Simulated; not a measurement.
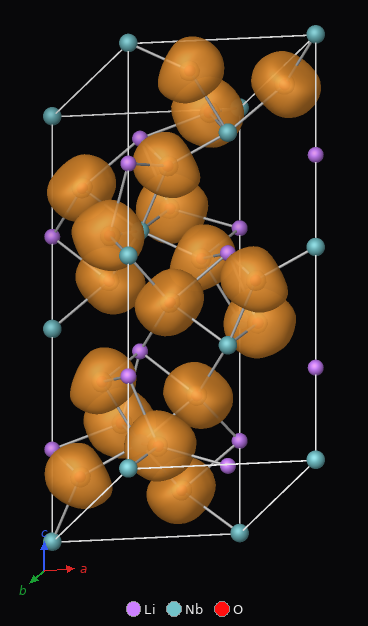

*LiNbO3. Isosurface of the electron localisation function at 0.6 (orange), seen at an oblique angle. Only the valence region is drawn (cores and ρ < 0.01 e/Å³ removed). Sticks mark near contacts.*

Space group R3c; a point of a scan over the structure, not its minimum; not relaxed (largest force 0.9 eV/Å); computed pressure about −14 GPa in this cell; PAW files of the earlier set (soft_1).

These are results of DFT LDA, scalar-relativistic, plane waves, PAW, not measurements.

Core electrons are frozen (PAW), and the valence fields are smoothed inside the atomic spheres.

Identify the bonds, lone pairs and shells in this picture.

Answer. The surface consists of 18 regions wrapped around O (the valence shell of each), counted in one cell of 30 atoms. Any copies at cell faces, edges or corners count once.

Values along the shortest contacts:
Nb–O (1.94 Å): the ELF peaks at about 0.80 in the valence shell of O, 0.6 Å from its nucleus, and drops to about 0.25 between the two atoms: no shared electron pair shows on this line. Li–O (2.08 Å): the ELF peaks at about 0.85 in the valence shell of O, 0.6 Å from its nucleus, and falls to about 0 next to Li; a largely ionic contact.

The LDA single point behind this (10 atoms in its input) took 5.8 s of wall time on 4 threads of Arm Neoverse V2, with a peak memory of 0.5 GiB. Command: `dft run input.yaml --threads 4 --pin off --max-ram 8192MiB --backend cpu --events-out ev --progress --plain --runs-dir out`. The host was shared with other jobs. The program was a development build.
